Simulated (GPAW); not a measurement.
# The Rh L₃ edge of TiRh

TiRh in the tetragonal space group P4/mmm, a = 2.988 Å and c = 3.350 Å. The nearest neighbours of the Rh atom in question are eight Ti at 2.70 Å and six Rh at 2.99 to 3.35 Å. The Rh L₃ edge was computed with LDA in GPAW, from dipole transitions into the empty bands. One of the 16 atoms of the repeated cell carries a core hole, and the excited electron sits in the lowest empty state. The lines are broadened by a Gaussian of 2.13 eV full width that widens to 3.5 eV at 25 eV.

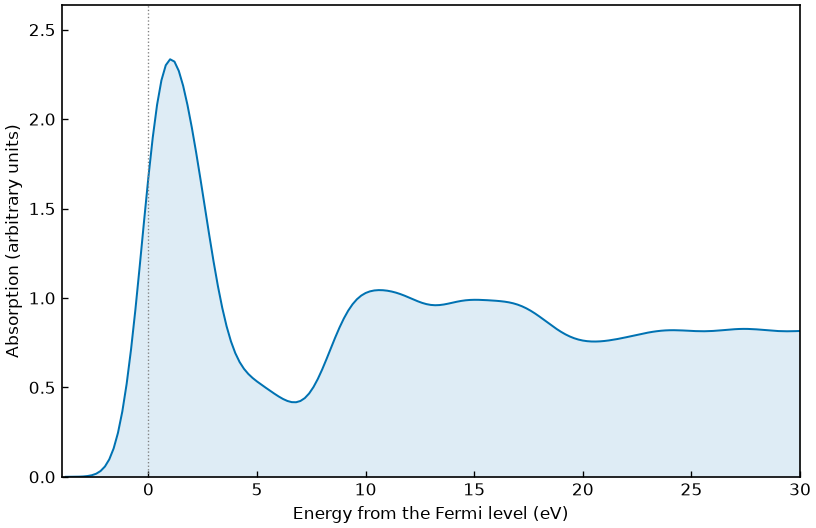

**At what energy does the absorption peak in the range shown?** 1.0 eV above the Fermi level.

**Which states does this edge probe?** From a 2p level the dipole rule allows empty d and s states of the Rh atom; the d states dominate as a rule.

The L₂ edge, which follows at higher energy, isn't included. The holes repeat every 6.7 Å, close enough that they may still act on each other.

What the underlying runs cost (GPAW, LDA, TiRh, cutoff 430 eV), all on 4 MPI ranks of Intel Xeon Platinum 8375C at 2.90GHz (Ice Lake), shared host:

| run | atoms | k-mesh | spectrum's k-mesh | empty bands | core hole | wall time |
| --- | --- | --- | --- | --- | --- | --- |
| SCF | 2 | 8×8×7 | – | – | – | 7.6 s |
| core-level spectrum | 16 | 4×4×4 | 4×4×4 | 225 | XCH | 4.1 min |
